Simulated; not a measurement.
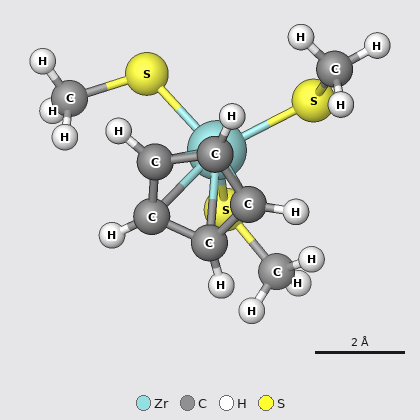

*The structure as given in the input (ball-and-stick view, seen at a tilt). Sticks mark near contacts.*

Bond lengths as drawn: C–C 1.42 to 1.43 Å, C–H 1.10 to 1.11 Å, C–S 1.84 Å, C–Zr 2.51 to 2.53 Å and S–Zr 2.45 Å.

Molecular dynamics, with input and output: C8H14S3Zr (part 1 of 2)

- system: C8H14S3Zr (ZrCp(SMe)3)
- method: RKS PBE/def2-SVP

The geometry comes from this level: PBE-D4/def2-SVP.

**Input**
```yaml
crystal:
  periodic: [false, false, false]
  atoms:
    - {symbol: Zr, position_ang: [0.020179, -0.102524, -0.645199]}
    - {symbol: C, position_ang: [-0.363955, 1.089031, 1.551529]}
    - {symbol: C, position_ang: [0.988094, 0.636473, 1.549645]}
    - {symbol: C, position_ang: [0.972989, -0.793426, 1.576192]}
    - {symbol: C, position_ang: [-0.385740, -1.221732, 1.589758]}
    - {symbol: C, position_ang: [-1.212413, -0.058351, 1.565439]}
    - {symbol: H, position_ang: [-0.693539, 2.135491, 1.528715]}
    - {symbol: H, position_ang: [1.882534, 1.270347, 1.546952]}
    - {symbol: H, position_ang: [1.859576, -1.441012, 1.576552]}
    - {symbol: H, position_ang: [-0.740218, -2.259270, 1.608226]}
    - {symbol: H, position_ang: [-2.309305, -0.051598, 1.563484]}
    - {symbol: S, position_ang: [2.060882, 0.597053, -1.799064]}
    - {symbol: C, position_ang: [2.581444, 2.229759, -1.131078]}
    - {symbol: H, position_ang: [3.119023, 2.765947, -1.938104]}
    - {symbol: H, position_ang: [3.274478, 2.094082, -0.276208]}
    - {symbol: H, position_ang: [1.712852, 2.842608, -0.819725]}
    - {symbol: S, position_ang: [-1.588469, 1.412266, -1.698190]}
    - {symbol: C, position_ang: [-3.153416, 1.579104, -0.753599]}
    - {symbol: H, position_ang: [-3.640586, 0.595551, -0.612317]}
    - {symbol: H, position_ang: [-3.831838, 2.229762, -1.337979]}
    - {symbol: H, position_ang: [-2.974605, 2.051779, 0.232182]}
    - {symbol: S, position_ang: [-0.389342, -2.265959, -1.711352]}
    - {symbol: C, position_ang: [0.556881, -3.617882, -0.904884]}
    - {symbol: H, position_ang: [1.428017, -3.868108, -1.540816]}
    - {symbol: H, position_ang: [-0.094586, -4.509448, -0.822566]}
    - {symbol: H, position_ang: [0.921056, -3.339941, 0.102395]}
basis:
  gaussian: {orbitals: def2-SVP}
hamiltonian: {xc: {name: PBE}}
md: {timestep: 2 fs, n_steps: 25, ensemble: nvt_langevin, temperature: 1000, initial_velocities: maxwell_boltzmann, friction: 0.01, seed: 40}
scf: {omitted_lower_state_checks: [starts]}
```

Command:
```bash
dft run in.yaml --threads 2 --pin off --events-out ev --progress --plain --max-ram 22528MiB --backend cuda --devices 0, --max-vram 18GiB
```

**The program's output**
```
Functional definition: PBE
  name "PBE"
  cite "Perdew, Burke & Ernzerhof, Phys. Rev. Lett. 77, 3865 (1996) doi:10.1103/PhysRevLett.77.3865"
  parent pbe
  parameter kappa = 0.804
  parameter beta = 0.06672455060314922
  exchange = pbe_x(kappa = kappa, mu = beta*pi^2/3)
  correlation = pbe_c(beta = beta)
these checks for a lower state are left out or cut short: starts
2969 factors; their error is unknown
mean field evaluation 1: about -42250.6812 eV, gradient 9.5e1 eV
mean field evaluation 2: about -42177.3545 eV, gradient 1.9e2 eV
mean field evaluation 4: about -42270.6355 eV, gradient 3.7e1 eV
mean field evaluation 8: about -42274.2162 eV, gradient 5.5e-1 eV
mean field evaluation 16: about -42274.0709 eV, gradient 1.9e-2 eV
mean field -42274.07088102 eV, -1553.5434504830 hartree, gradient 2.7e-5 eV, S^2 0.000000; 0 other end points of the search recorded, 0 dependent functions left out
the calculation of the forces begins
reference -42274.07097283 eV, -1553.5434538571 hartree; 61, 61 occupied and 206, 206 virtual orbitals, 2969 factors
md step     0: t =     0.00 fs  T =   961.5 K  F+E_penalty+E_count = -42274.07088102 eV  E_kin = 3.231500 eV  (36 SCF iters)
these checks for a lower state are left out or cut short: starts, cluster_reference, orbital_swaps, neighbouring_geometries, increment
2969 factors; their error is unknown
mean field evaluation 32: about -42272.7819 eV, gradient 9.5e-6 eV
mean field -42272.78188711 eV, -1553.4960808304 hartree, gradient 9.5e-6 eV, S^2 0.000000; 0 other end points of the search recorded, 0 dependent functions left out
[... from here on the field's lines of each further geometry are left out, up to the last ...]
md step     1: t =     2.00 fs  T =   764.9 K  F+E_penalty+E_count = -42272.78188711 eV  E_kin = 2.570575 eV  (34 SCF iters)
md step     2: t =     4.00 fs  T =   731.2 K  F+E_penalty+E_count = -42272.95432112 eV  E_kin = 2.457365 eV  (33 SCF iters)
md step     3: t =     6.00 fs  T =   491.8 K  F+E_penalty+E_count = -42271.99708942 eV  E_kin = 1.652763 eV  (33 SCF iters)
md step     4: t =     8.00 fs  T =   454.5 K  F+E_penalty+E_count = -42271.76582081 eV  E_kin = 1.527626 eV  (34 SCF iters)
md step     5: t =    10.00 fs  T =   625.0 K  F+E_penalty+E_count = -42272.47874149 eV  E_kin = 2.100340 eV  (35 SCF iters)
md step     6: t =    12.00 fs  T =   600.8 K  F+E_penalty+E_count = -42272.08005387 eV  E_kin = 2.019216 eV  (34 SCF iters)
md step     7: t =    14.00 fs  T =   738.6 K  F+E_penalty+E_count = -42272.70555415 eV  E_kin = 2.482237 eV  (34 SCF iters)
md step     8: t =    16.00 fs  T =   624.8 K  F+E_penalty+E_count = -42272.13983793 eV  E_kin = 2.099933 eV  (34 SCF iters)
md step     9: t =    18.00 fs  T =   552.5 K  F+E_penalty+E_count = -42271.85277866 eV  E_kin = 1.856931 eV  (34 SCF iters)
md step    10: t =    20.00 fs  T =   630.3 K  F+E_penalty+E_count = -42272.51382023 eV  E_kin = 2.118261 eV  (34 SCF iters)
md step    11: t =    22.00 fs  T =   565.9 K  F+E_penalty+E_count = -42271.87096337 eV  E_kin = 1.901742 eV  (34 SCF iters)
md step    12: t =    24.00 fs  T =   632.0 K  F+E_penalty+E_count = -42272.42095619 eV  E_kin = 2.123833 eV  (34 SCF iters)
md step    13: t =    26.00 fs  T =   586.6 K  F+E_penalty+E_count = -42272.08428709 eV  E_kin = 1.971564 eV  (34 SCF iters)
md step    14: t =    28.00 fs  T =   486.3 K  F+E_penalty+E_count = -42271.63113382 eV  E_kin = 1.634478 eV  (34 SCF iters)
md step    15: t =    30.00 fs  T =   617.5 K  F+E_penalty+E_count = -42272.10231558 eV  E_kin = 2.075152 eV  (35 SCF iters)
md step    16: t =    32.00 fs  T =   628.7 K  F+E_penalty+E_count = -42272.02405251 eV  E_kin = 2.113010 eV  (34 SCF iters)
md step    17: t =    34.00 fs  T =   689.8 K  F+E_penalty+E_count = -42272.26532947 eV  E_kin = 2.318332 eV  (35 SCF iters)
md step    18: t =    36.00 fs  T =   825.6 K  F+E_penalty+E_count = -42272.50878243 eV  E_kin = 2.774640 eV  (34 SCF iters)
md step    19: t =    38.00 fs  T =   761.1 K  F+E_penalty+E_count = -42272.18301622 eV  E_kin = 2.557782 eV  (34 SCF iters)
md step    20: t =    40.00 fs  T =   756.7 K  F+E_penalty+E_count = -42272.26947985 eV  E_kin = 2.543155 eV  (34 SCF iters)
md step    21: t =    42.00 fs  T =   766.2 K  F+E_penalty+E_count = -42272.03213422 eV  E_kin = 2.575161 eV  (15 SCF iters)
md step    22: t =    44.00 fs  T =   600.9 K  F+E_penalty+E_count = -42271.56919607 eV  E_kin = 2.019360 eV  (34 SCF iters)
md step    23: t =    46.00 fs  T =   637.4 K  F+E_penalty+E_count = -42271.71355167 eV  E_kin = 2.142011 eV  (34 SCF iters)
md step    24: t =    48.00 fs  T =   622.1 K  F+E_penalty+E_count = -42271.49820014 eV  E_kin = 2.090788 eV  (34 SCF iters)
the calculation of the forces begins
reference -42271.91365572 eV, -1553.4641739154 hartree; 61, 61 occupied and 206, 206 virtual orbitals, 2969 factors
these checks for a lower state are left out or cut short: starts
2969 factors; their error is unknown
mean field -42271.91356470 eV, -1553.4641705704 hartree, gradient 3.1e-5 eV, S^2 0.000000; 0 other end points of the search recorded, 0 dependent functions left out
the calculation of the forces begins
reference -42271.91365572 eV, -1553.4641739154 hartree; 61, 61 occupied and 206, 206 virtual orbitals, 2969 factors
md step    25: t =    50.00 fs  T =   756.1 K  F+E_penalty+E_count = -42271.91356470 eV  E_kin = 2.540962 eV  (15 SCF iters)
```

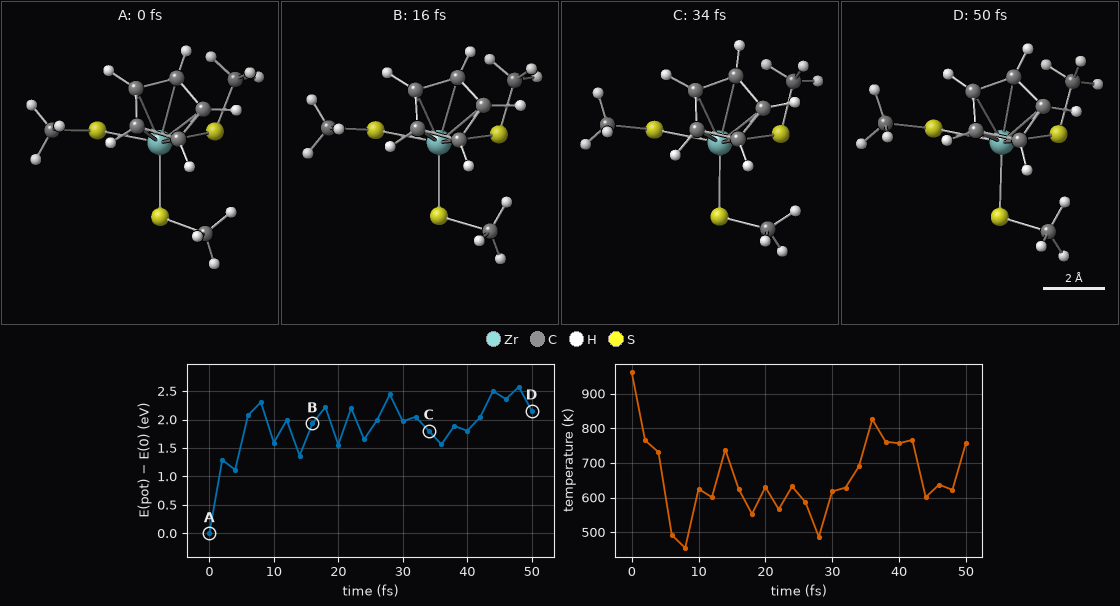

*Frames of the molecular dynamics (ball-and-stick, seen at a tilt) above the curves, on which the letters mark them.*

The trajectory kept here has 26 frames over 50 fs. The temperature starts at 962 K, ranges from 455 to 962 K and averages 672 K over the second half. The potential energy ends 2.157 eV above its first value. After an unweighted best fit of the last frame on the first, the root-mean-square displacement is 0.39 Å, and H24 has moved furthest (0.87 Å).

```
Total energy: -42271.91365572 eV, -1553.4641739154 hartree
Atom 0 at    -0.054428    -0.133483    -0.732179 Å, force     1.266925    -1.956598     1.558579 eV/Å
Atom 1 at    -0.297219     1.073887     1.655078 Å, force     0.908744     0.806286    -2.592436 eV/Å
Atom 2 at     1.063102     0.578904     1.499067 Å, force     0.132208    -1.763398    -0.328471 eV/Å
Atom 3 at     1.015236    -0.897746     1.454704 Å, force    -0.746026    -0.367667     1.151566 eV/Å
Atom 4 at    -0.364537    -1.295330     1.561086 Å, force    -0.230230     2.668905     0.149409 eV/Å
Atom 5 at    -1.151683    -0.097192     1.675561 Å, force     1.739507     1.175516    -0.368213 eV/Å
Atom 6 at    -0.640464     2.139851     1.193384 Å, force     0.624728    -2.075260     1.797491 eV/Å
Atom 7 at     2.061716     1.046616     1.397113 Å, force    -0.571357     0.446475     0.153494 eV/Å
Atom 8 at     1.755781    -1.727786     1.697988 Å, force    -0.076660     1.321010    -0.877513 eV/Å
Atom 9 at    -0.861419    -2.227864     1.479026 Å, force    -0.108086    -1.597330     0.251141 eV/Å
Atom 10 at    -2.141176     0.151483     1.965603 Å, force    -1.845626    -0.687845    -0.156945 eV/Å
Atom 11 at     2.148668     0.316084    -1.761824 Å, force    -0.194331    -0.412767    -0.251603 eV/Å
Atom 12 at     2.632490     2.021414    -1.226528 Å, force    -1.689204     0.588492    -3.567922 eV/Å
Atom 13 at     2.794256     2.630096    -2.279989 Å, force    -0.343126    -1.103177     2.523042 eV/Å
Atom 14 at     3.554040     1.952563    -0.693507 Å, force     0.975352     0.267206     1.009921 eV/Å
Atom 15 at     1.691332     2.349015    -0.727535 Å, force     0.909103     0.766572     0.212146 eV/Å
Atom 16 at    -1.387715     1.537049    -1.730252 Å, force    -1.267358     0.784966    -0.533128 eV/Å
Atom 17 at    -3.188938     1.602668    -1.251830 Å, force    -0.276427    -0.164344     0.230700 eV/Å
Atom 18 at    -3.686247     0.612312    -1.395076 Å, force     0.257430     0.223502    -0.413678 eV/Å
Atom 19 at    -3.673340     2.378118    -1.922851 Å, force     0.273386    -0.526413     0.753562 eV/Å
Atom 20 at    -3.346869     1.777776    -0.147073 Å, force     0.277057     0.474467    -0.664847 eV/Å
Atom 21 at    -0.537153    -2.485592    -1.590484 Å, force    -0.366450     1.048521    -0.285862 eV/Å
Atom 22 at     0.086425    -4.015149    -0.841755 Å, force     0.853933    -1.500019    -0.452359 eV/Å
Atom 23 at     0.486256    -4.683639    -1.774973 Å, force    -0.978192     1.157262     2.129372 eV/Å
Atom 24 at    -0.692826    -4.579730    -0.190075 Å, force     0.849565     0.658895    -1.094542 eV/Å
Atom 25 at     0.973802    -3.788992    -0.185661 Å, force    -0.374863    -0.233258    -0.332904 eV/Å
Dipole moment:    -0.191369     0.069277     0.683477 e Å
Checks for a lower state left out: starts
```

**Trajectory as extended XYZ (Å, eV, eV/Å), 8 of the 26 frames kept, from step=0 to step=25**
```
26
Properties=species:S:1:pos:R:3:forces:R:3 step=0 time_fs=0.0 energy=-42274.07088 temperature=961.5
Zr    0.0202   -0.1025   -0.6452   -0.0045  -0.0066  -0.0063
C    -0.3640    1.0890    1.5515    0.0074  -0.0017   0.0280
C     0.9881    0.6365    1.5496   -0.0025  -0.0041   0.0242
C     0.9730   -0.7934    1.5762   -0.0032   0.0007   0.0293
C    -0.3857   -1.2217    1.5898   -0.0051   0.0064   0.0229
C    -1.2124   -0.0584    1.5654    0.0054  -0.0039   0.0289
H    -0.6935    2.1355    1.5287    0.0002   0.0053   0.0091
H     1.8825    1.2703    1.5470    0.0043   0.0032   0.0103
H     1.8596   -1.4410    1.5766    0.0062  -0.0009   0.0095
H    -0.7402   -2.2593    1.6082   -0.0029  -0.0049   0.0079
H    -2.3093   -0.0516    1.5635   -0.0042  -0.0029   0.0081
S     2.0609    0.5971   -1.7991    0.0529   0.0260  -0.0403
C     2.5814    2.2298   -1.1311    0.0308   0.0278  -0.0107
H     3.1190    2.7659   -1.9381   -0.0094  -0.0099   0.0242
H     3.2745    2.0941   -0.2762   -0.0137   0.0161  -0.0250
H     1.7129    2.8426   -0.8197    0.0298  -0.0056  -0.0083
S    -1.5885    1.4123   -1.6982   -0.0459   0.0328  -0.0402
C    -3.1534    1.5791   -0.7536   -0.0173   0.0072  -0.0096
H    -3.6406    0.5956   -0.6123   -0.0104   0.0087  -0.0014
H    -3.8318    2.2298   -1.3380   -0.0041   0.0006   0.0007
H    -2.9746    2.0518    0.2322   -0.0112   0.0052  -0.0043
S    -0.3893   -2.2660   -1.7114   -0.0051  -0.0602  -0.0429
C     0.5569   -3.6179   -0.9049   -0.0020  -0.0221  -0.0083
H     1.4280   -3.8681   -1.5408   -0.0048  -0.0046   0.0025
H    -0.0946   -4.5094   -0.8226    0.0061  -0.0011  -0.0018
H     0.9211   -3.3399    0.1024    0.0033  -0.0115  -0.0065
```

Timing: the run behind this (26 atoms in its input) took 65 s of wall time on one NVIDIA H100 GPU, with 2 threads of AMD EPYC 7R13. The host and GPU were shared, so the time is rough. The program was a development build.
